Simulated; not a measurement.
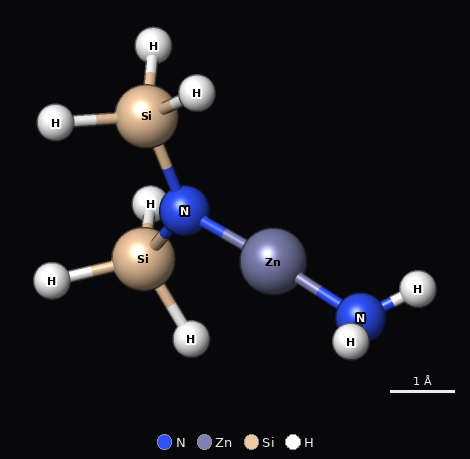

**Figure 1.** The starting structure (ball-and-stick view, seen at a tilt). Sticks mark near contacts.

## Molecular dynamics, with input and output: ZnSi₂N₂H₈ (part 1 of 2)

- system: ZnSi₂N₂H₈
- method: RKS revPBE/6-31G*

The geometry comes from this level: PBE0-D4/def2-TZVP.

## Log
```
Functional definition: revPBE
  name "revPBE"
  cite "Zhang & Yang, Phys. Rev. Lett. 80, 890 (1998) doi:10.1103/PhysRevLett.80.890"
  cite "Perdew, Burke & Ernzerhof, Phys. Rev. Lett. 77, 3865 (1996) doi:10.1103/PhysRevLett.77.3865"
  parameter kappa = 1.245
  parameter beta = 0.06672455060314922
  exchange = pbe_x(kappa = kappa, mu = beta*pi^2/3)
  correlation = pbe_c(beta = beta)
1514 factors; their error is unknown
mean field evaluation 1: about -67248.1241 eV, gradient 1.1e2 eV
mean field evaluation 2: about -67148.2625 eV, gradient 2.1e2 eV
mean field evaluation 4: about -67267.9540 eV, gradient 3.1e1 eV
mean field evaluation 8: about -67269.2848 eV, gradient 1.6e-1 eV
mean field evaluation 16: about -67269.1998 eV, gradient 2.5e-4 eV
mean field -67269.19982882 eV, -2472.0974970079 hartree, gradient 2.8e-5 eV, S^2 0.000000; 0 other end points of the search recorded, 0 dependent functions left out
the calculation of the forces begins
reference -67269.19989648 eV, -2472.0974994943 hartree; 40, 40 occupied and 80, 80 virtual orbitals, 1514 factors
md step     0: t =     0.00 fs  T =   500.0 K  F+E_penalty+E_count = -67269.19982882 eV  E_kin = 0.710930 eV  conserved = -67268.48889883 eV  (28 SCF iters)
these checks for a lower state are left out or cut short: starts, cluster_reference, orbital_swaps, neighbouring_geometries, increment
1514 factors; their error is unknown
mean field -67269.16485004 eV, -2472.0962115612 hartree, gradient 8.6e-6 eV, S^2 0.000000; 0 other end points of the search recorded, 0 dependent functions left out
the calculation of the forces begins
reference -67269.16491785 eV, -2472.0962140535 hartree; 40, 40 occupied and 80, 80 virtual orbitals, 1514 factors
md step     1: t =     1.00 fs  T =   477.3 K  F+E_penalty+E_count = -67269.16485004 eV  E_kin = 0.678720 eV  conserved = -67268.48613006 eV  (30 SCF iters)
[... from here on the SCF iterations and repeated set-up lines of each step are left out, up to the last step ...]
md step     2: t =     2.00 fs  T =   436.2 K  F+E_penalty+E_count = -67269.10287440 eV  E_kin = 0.620222 eV  conserved = -67268.48265249 eV  (30 SCF iters)
md step     3: t =     3.00 fs  T =   410.0 K  F+E_penalty+E_count = -67269.06511659 eV  E_kin = 0.582954 eV  conserved = -67268.48216303 eV  (30 SCF iters)
md step     4: t =     4.00 fs  T =   405.5 K  F+E_penalty+E_count = -67269.06056936 eV  E_kin = 0.576617 eV  conserved = -67268.48395262 eV  (30 SCF iters)
md step     5: t =     5.00 fs  T =   405.3 K  F+E_penalty+E_count = -67269.06239012 eV  E_kin = 0.576257 eV  conserved = -67268.48613321 eV  (30 SCF iters)
md step     6: t =     6.00 fs  T =   388.0 K  F+E_penalty+E_count = -67269.03818802 eV  E_kin = 0.551666 eV  conserved = -67268.48652168 eV  (30 SCF iters)
md step     7: t =     7.00 fs  T =   350.5 K  F+E_penalty+E_count = -67268.98294518 eV  E_kin = 0.498400 eV  conserved = -67268.48454537 eV  (31 SCF iters)
md step     8: t =     8.00 fs  T =   309.8 K  F+E_penalty+E_count = -67268.92393704 eV  E_kin = 0.440492 eV  conserved = -67268.48344525 eV  (31 SCF iters)
md step     9: t =     9.00 fs  T =   276.0 K  F+E_penalty+E_count = -67268.87669593 eV  E_kin = 0.392441 eV  conserved = -67268.48425489 eV  (30 SCF iters)
md step    10: t =    10.00 fs  T =   245.9 K  F+E_penalty+E_count = -67268.83299707 eV  E_kin = 0.349692 eV  conserved = -67268.48330520 eV  (30 SCF iters)
md step    11: t =    11.00 fs  T =   228.7 K  F+E_penalty+E_count = -67268.80651591 eV  E_kin = 0.325156 eV  conserved = -67268.48135953 eV  (30 SCF iters)
md step    12: t =    12.00 fs  T =   240.2 K  F+E_penalty+E_count = -67268.82342316 eV  E_kin = 0.341506 eV  conserved = -67268.48191728 eV  (31 SCF iters)
md step    13: t =    13.00 fs  T =   275.5 K  F+E_penalty+E_count = -67268.87588683 eV  E_kin = 0.391732 eV  conserved = -67268.48415482 eV  (31 SCF iters)
md step    14: t =    14.00 fs  T =   312.2 K  F+E_penalty+E_count = -67268.92990888 eV  E_kin = 0.443876 eV  conserved = -67268.48603256 eV  (31 SCF iters)
md step    15: t =    15.00 fs  T =   330.1 K  F+E_penalty+E_count = -67268.95603877 eV  E_kin = 0.469391 eV  conserved = -67268.48664763 eV  (30 SCF iters)
md step    16: t =    16.00 fs  T =   324.6 K  F+E_penalty+E_count = -67268.94672958 eV  E_kin = 0.461586 eV  conserved = -67268.48514376 eV  (31 SCF iters)
md step    17: t =    17.00 fs  T =   311.7 K  F+E_penalty+E_count = -67268.92616194 eV  E_kin = 0.443252 eV  conserved = -67268.48291030 eV  (31 SCF iters)
md step    18: t =    18.00 fs  T =   311.7 K  F+E_penalty+E_count = -67268.92646104 eV  E_kin = 0.443259 eV  conserved = -67268.48320160 eV  (29 SCF iters)
md step    19: t =    19.00 fs  T =   323.8 K  F+E_penalty+E_count = -67268.94509877 eV  E_kin = 0.460456 eV  conserved = -67268.48464277 eV  (31 SCF iters)
md step    20: t =    20.00 fs  T =   336.6 K  F+E_penalty+E_count = -67268.96303818 eV  E_kin = 0.478530 eV  conserved = -67268.48450800 eV  (30 SCF iters)
md step    21: t =    21.00 fs  T =   347.8 K  F+E_penalty+E_count = -67268.97942796 eV  E_kin = 0.494586 eV  conserved = -67268.48484147 eV  (30 SCF iters)
md step    22: t =    22.00 fs  T =   352.9 K  F+E_penalty+E_count = -67268.98789797 eV  E_kin = 0.501759 eV  conserved = -67268.48613881 eV  (30 SCF iters)
md step    23: t =    23.00 fs  T =   340.3 K  F+E_penalty+E_count = -67268.96985145 eV  E_kin = 0.483840 eV  conserved = -67268.48601131 eV  (31 SCF iters)
md step    24: t =    24.00 fs  T =   310.1 K  F+E_penalty+E_count = -67268.92548977 eV  E_kin = 0.440953 eV  conserved = -67268.48453708 eV  (30 SCF iters)
md step    25: t =    25.00 fs  T =   276.8 K  F+E_penalty+E_count = -67268.87645095 eV  E_kin = 0.393628 eV  conserved = -67268.48282292 eV  (31 SCF iters)
md step    26: t =    26.00 fs  T =   259.0 K  F+E_penalty+E_count = -67268.84993404 eV  E_kin = 0.368292 eV  conserved = -67268.48164227 eV  (31 SCF iters)
md step    27: t =    27.00 fs  T =   267.3 K  F+E_penalty+E_count = -67268.86282401 eV  E_kin = 0.380095 eV  conserved = -67268.48272905 eV  (31 SCF iters)
md step    28: t =    28.00 fs  T =   290.1 K  F+E_penalty+E_count = -67268.89795646 eV  E_kin = 0.412456 eV  conserved = -67268.48550024 eV  (31 SCF iters)
md step    29: t =    29.00 fs  T =   303.0 K  F+E_penalty+E_count = -67268.91666897 eV  E_kin = 0.430780 eV  conserved = -67268.48588935 eV  (30 SCF iters)
md step    30: t =    30.00 fs  T =   301.0 K  F+E_penalty+E_count = -67268.91250456 eV  E_kin = 0.427959 eV  conserved = -67268.48454565 eV  (30 SCF iters)
md step    31: t =    31.00 fs  T =   293.8 K  F+E_penalty+E_count = -67268.90271886 eV  E_kin = 0.417675 eV  conserved = -67268.48504370 eV  (30 SCF iters)
md step    32: t =    32.00 fs  T =   279.6 K  F+E_penalty+E_count = -67268.88294565 eV  E_kin = 0.397565 eV  conserved = -67268.48538094 eV  (32 SCF iters)
md step    33: t =    33.00 fs  T =   257.2 K  F+E_penalty+E_count = -67268.84957300 eV  E_kin = 0.365670 eV  conserved = -67268.48390255 eV  (30 SCF iters)
md step    34: t =    34.00 fs  T =   239.5 K  F+E_penalty+E_count = -67268.82307250 eV  E_kin = 0.340526 eV  conserved = -67268.48254698 eV  (30 SCF iters)
md step    35: t =    35.00 fs  T =   240.1 K  F+E_penalty+E_count = -67268.82397200 eV  E_kin = 0.341374 eV  conserved = -67268.48259838 eV  (32 SCF iters)
md step    36: t =    36.00 fs  T =   258.4 K  F+E_penalty+E_count = -67268.85176383 eV  E_kin = 0.367464 eV  conserved = -67268.48430021 eV  (32 SCF iters)
md step    37: t =    37.00 fs  T =   276.0 K  F+E_penalty+E_count = -67268.87944922 eV  E_kin = 0.392431 eV  conserved = -67268.48701824 eV  (30 SCF iters)
md step    38: t =    38.00 fs  T =   268.1 K  F+E_penalty+E_count = -67268.86817779 eV  E_kin = 0.381224 eV  conserved = -67268.48695368 eV  (30 SCF iters)
md step    39: t =    39.00 fs  T =   237.3 K  F+E_penalty+E_count = -67268.82073294 eV  E_kin = 0.337443 eV  conserved = -67268.48328981 eV  (30 SCF iters)
md step    40: t =    40.00 fs  T =   215.1 K  F+E_penalty+E_count = -67268.78783430 eV  E_kin = 0.305861 eV  conserved = -67268.48197289 eV  (32 SCF iters)
md step    41: t =    41.00 fs  T =   215.6 K  F+E_penalty+E_count = -67268.79006979 eV  E_kin = 0.306608 eV  conserved = -67268.48346173 eV  (31 SCF iters)
md step    42: t =    42.00 fs  T =   227.7 K  F+E_penalty+E_count = -67268.80769734 eV  E_kin = 0.323797 eV  conserved = -67268.48390072 eV  (31 SCF iters)
md step    43: t =    43.00 fs  T =   244.8 K  F+E_penalty+E_count = -67268.83153416 eV  E_kin = 0.348021 eV  conserved = -67268.48351301 eV  (31 SCF iters)
md step    44: t =    44.00 fs  T =   268.9 K  F+E_penalty+E_count = -67268.86592641 eV  E_kin = 0.382390 eV  conserved = -67268.48353657 eV  (31 SCF iters)
md step    45: t =    45.00 fs  T =   299.4 K  F+E_penalty+E_count = -67268.91035743 eV  E_kin = 0.425740 eV  conserved = -67268.48461770 eV  (32 SCF iters)
md step    46: t =    46.00 fs  T =   324.0 K  F+E_penalty+E_count = -67268.94764679 eV  E_kin = 0.460736 eV  conserved = -67268.48691077 eV  (32 SCF iters)
md step    47: t =    47.00 fs  T =   322.6 K  F+E_penalty+E_count = -67268.94605912 eV  E_kin = 0.458746 eV  conserved = -67268.48731267 eV  (32 SCF iters)
md step    48: t =    48.00 fs  T =   296.4 K  F+E_penalty+E_count = -67268.90489398 eV  E_kin = 0.421508 eV  conserved = -67268.48338551 eV  (32 SCF iters)
md step    49: t =    49.00 fs  T =   281.3 K  F+E_penalty+E_count = -67268.88089333 eV  E_kin = 0.399910 eV  conserved = -67268.48098359 eV  (30 SCF iters)
these checks for a lower state are left out or cut short: starts, cluster_reference, orbital_swaps, neighbouring_geometries, increment
1514 factors; their error is unknown
mean field -67268.90820931 eV, -2472.0867801886 hartree, gradient 8.6e-6 eV, S^2 0.000000; 0 other end points of the search recorded, 0 dependent functions left out
the calculation of the forces begins
reference -67268.90827604 eV, -2472.0867826407 hartree; 40, 40 occupied and 80, 80 virtual orbitals, 1514 factors
1514 factors; their error is unknown
mean field evaluation 416: about -67267.4545 eV, gradient 3.3e1 eV
mean field -67268.90820931 eV, -2472.0867801886 hartree, gradient 1.2e-5 eV, S^2 0.000000; 1 other end points of the search recorded, 0 dependent functions left out
the calculation of the forces begins
reference -67268.90827604 eV, -2472.0867826407 hartree; 40, 40 occupied and 80, 80 virtual orbitals, 1514 factors
md step    50: t =    50.00 fs  T =   298.6 K  F+E_penalty+E_count = -67268.90820931 eV  E_kin = 0.424599 eV  conserved = -67268.48361019 eV  (29 SCF iters)
```

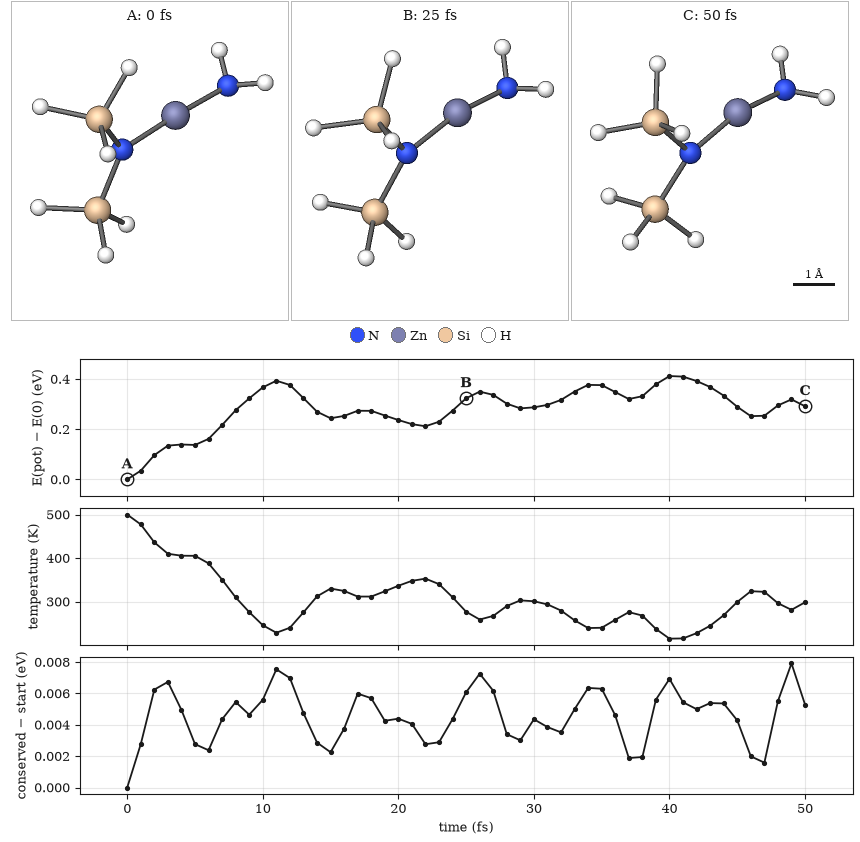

**Figure 2.** Frames of the molecular dynamics (ball-and-stick, seen at a tilt) above the curves, on which the letters mark them. The trajectory kept here has 51 frames over 50 fs. The temperature starts at 500 K, ranges from 215 to 500 K and averages 271 K over the second half. The potential energy ends 0.292 eV above its first value. The conserved quantity stays within 0.0079 eV. After an unweighted best fit of the last frame on the first, the root-mean-square displacement is 0.54 Å, and H8 has moved furthest (0.87 Å).

```
Total energy: -67268.90827604 eV, -2472.0867826407 hartree
Atom 0 at    -0.197627     1.759821    -2.682673 Å, force     1.324511     0.066136     0.034240 eV/Å
Atom 1 at    -0.095983     0.972463    -1.055237 Å, force     0.286249    -0.094701    -0.467704 eV/Å
Atom 2 at     0.244203    -0.196213     0.294655 Å, force    -0.378802    -0.693861     1.068006 eV/Å
Atom 3 at     0.585678    -1.911512     0.041788 Å, force    -0.811357     0.491965    -1.479422 eV/Å
Atom 4 at    -0.439972     0.120042     1.907589 Å, force     0.742612     1.239638    -0.971631 eV/Å
Atom 5 at     0.566870     2.356197    -3.072318 Å, force    -0.578389    -0.499990     0.560320 eV/Å
Atom 6 at    -1.065064     2.118415    -3.031961 Å, force    -0.868152     0.324170    -0.251640 eV/Å
Atom 7 at     1.139181    -2.546269     1.227747 Å, force     0.458583    -0.300012     0.766474 eV/Å
Atom 8 at     1.508989    -1.961934    -1.129379 Å, force     0.275465    -0.240069    -0.080437 eV/Å
Atom 9 at    -0.619097    -2.784923    -0.374019 Å, force     0.325159     0.340180     0.216806 eV/Å
Atom 10 at     0.537108     0.797459     2.832854 Å, force     0.005391    -0.057015     0.020669 eV/Å
Atom 11 at    -1.047654    -0.978886     2.612696 Å, force    -0.273751    -1.221297     0.474665 eV/Å
Atom 12 at    -1.574157     1.025800     1.676738 Å, force    -0.507520     0.644856     0.109654 eV/Å
Dipole moment:    -0.075515     0.347599    -0.139594 e Å
```

## Trajectory as extended XYZ (Å, eV, eV/Å), 16 of the 51 frames kept, from step=0 to step=50
```
13
Properties=species:S:1:pos:R:3:forces:R:3 step=0 time_fs=0.0 energy=-67269.19983 temperature=500.0
N    -0.1650    1.9412   -2.5372    0.2042  -0.7519   0.2786
Zn   -0.0876    0.8758   -1.0779   -0.0207   0.0084   0.0911
N     0.0403   -0.2992    0.3196   -0.0554   0.6203  -0.7987
Si    0.6482   -1.8817    0.0157    0.1512  -0.3871  -0.0889
Si   -0.4572    0.2367    1.8778   -0.1273   0.1442   0.3883
H     0.4375    2.7521   -2.5448    0.3498   0.4757  -0.0128
H    -1.0827    2.2282   -2.8470   -0.5330   0.1711  -0.1881
H     1.8804   -2.1685    0.8045    0.2566  -0.1039   0.1301
H     0.9804   -1.9983   -1.4326    0.0761  -0.0675  -0.2587
H    -0.3478   -2.9380    0.3547   -0.1693  -0.2517   0.0448
H     0.6549    0.1923    2.8696    0.1956   0.0164   0.2356
H    -1.5714   -0.5879    2.4266   -0.2313  -0.1326   0.1504
H    -0.9299    1.6473    1.7711   -0.0964   0.2586   0.0283
13
Properties=species:S:1:pos:R:3:forces:R:3 step=3 time_fs=3.0 energy=-67269.06512 temperature=410.0
N    -0.1648    1.9255   -2.5581    1.1819   0.9234   0.1447
Zn   -0.0903    0.8851   -1.0773    0.0484   0.0648  -0.0647
N     0.0696   -0.2771    0.3078   -0.2251  -0.0112  -0.0416
Si    0.6471   -1.9067    0.0211   -0.8852   0.4411  -0.4694
Si   -0.4630    0.2353    1.8889    1.1972   0.0316  -0.4697
H     0.4584    2.7867   -2.5649   -0.7632  -1.1472   0.0598
H    -1.0916    2.2508   -2.8126   -0.4535   0.1404  -0.1619
H     1.8266   -2.1778    0.8245    0.8435  -0.3159   0.5011
H     0.9907   -1.8755   -1.4293    0.1406  -0.3868  -0.2500
H    -0.3655   -3.0056    0.3215    0.1528   0.1984  -0.1147
H     0.7068    0.2028    2.8336   -0.0929   0.0808   0.2215
H    -1.5213   -0.5970    2.3866   -0.9598  -0.8634   0.6340
H    -1.0259    1.5812    1.8010   -0.1848   0.8439   0.0108
13
Properties=species:S:1:pos:R:3:forces:R:3 step=7 time_fs=7.0 energy=-67268.98294 temperature=350.5
N    -0.1583    1.9112   -2.5850   -1.8635  -0.5187  -0.0332
Zn   -0.0938    0.8978   -1.0767    0.0829   0.1812  -0.4196
N     0.1064   -0.2482    0.2924   -0.4502  -0.7751   0.9549
Si    0.6421   -1.9377    0.0260    0.0616   1.1626  -0.4946
Si   -0.4661    0.2334    1.9017    0.0797  -0.1812  -0.4175
H     0.4198    2.7263   -2.5848    0.8866   0.9548   0.0274
H    -1.1268    2.2836   -2.7807    0.9048  -0.4784   0.0983
H     1.8461   -2.2275    0.9036   -0.1450  -0.1077  -0.1899
H     1.0211   -1.7671   -1.4471    0.0543  -0.7057   0.3364
H    -0.3687   -3.0675    0.2621    0.2132   0.4128  -0.1350
H     0.7577    0.2280    2.8128   -0.4914   0.1226   0.1049
H    -1.5547   -0.7034    2.4052    0.3041   0.0620   0.1140
H    -1.1687    1.5844    1.8435    0.3629  -0.1293   0.0540
```

Timing: the run behind this (13 atoms in its input) took 90 s on 4 threads of Arm Neoverse V1. Launch command: `dft run in.yaml --threads 4 --pin off --events-out ev --progress --plain --max-ram 11315MiB`. The host was shared, and the program was a development build.
